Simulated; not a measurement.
# Relaxation around a Cd interstitial in CdS

A Cd interstitial in CdS, a crystal with space group F4̄3m: charge state +2, in a supercell of 55 atoms. The atoms were relaxed with r²SCAN.

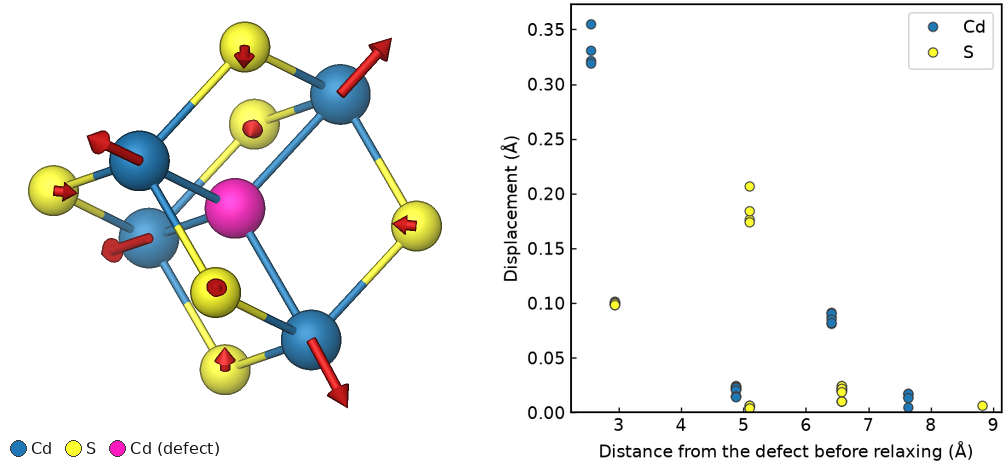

Left: the surroundings of the defect before relaxing, with arrows 4 times as long as the displacements. Right: how far each other atom moves.

The nearest neighbours of the Cd atom are four Cd. Their distance from it grows from 2.55 to 2.88 Å on average. Six S from farther out come as near as that, 2.82–2.86 Å away. The largest displacement of another atom is 0.36 Å; beyond 6.2 Å, half the shortest distance between a defect and its periodic image, no atom moves by more than 0.10 Å.

Cost of the run (relaxation of atoms, r2SCAN, Cd28S27, 55 atoms, charge +2, k-mesh 1×1×1, cutoff 500 eV): 11 s of wall time on 1 × NVIDIA H100 80GB HBM3 with 6 threads of AMD EPYC 7R13 (Zen 3), shared host.
